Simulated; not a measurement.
# How the atoms sit in Tl₂Sn₂S₅

Tl₂Sn₂S₅, monoclinic, space group C2/c (No. 15), with a = 10.971 Å, b = 7.475 Å, c = 11.306 Å and β = 107.9°. Cell and atoms were relaxed with LDA.

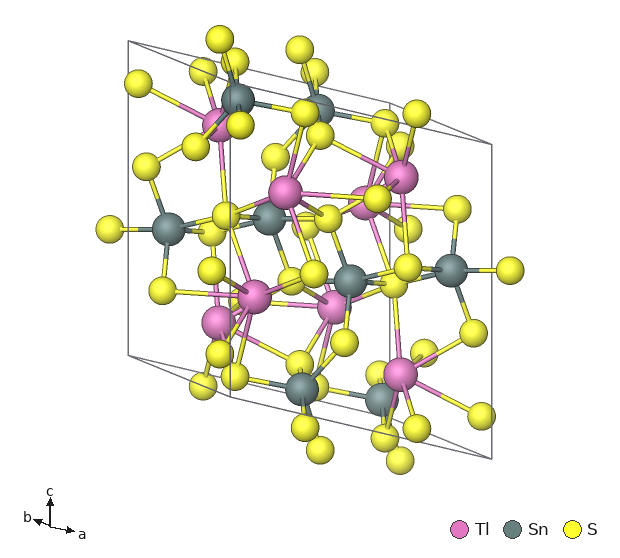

Thin lines mark the conventional cell. Atoms beyond the cell are drawn where they complete the neighbours of those inside.

## Read from the plot

1. How many S atoms surround each Tl, and how far away?
2. How many S atoms surround each Sn, and how are they arranged?

## Answers

1. Six S, 2.99–3.40 Å away.
2. Five S, at the corners of a distorted trigonal bipyramid, 2.42–2.60 Å away.

The structure is taken as given: this run doesn't tell whether it is the form that the compound takes at room conditions.

Measured cost: 1.9 min on 4 threads of Intel Xeon Platinum 8488C (Sapphire Rapids), shared host (cell relaxation, LDA, Tl2Sn2S5, 18 atoms, k-mesh 4×4×3, cutoff 420 eV).
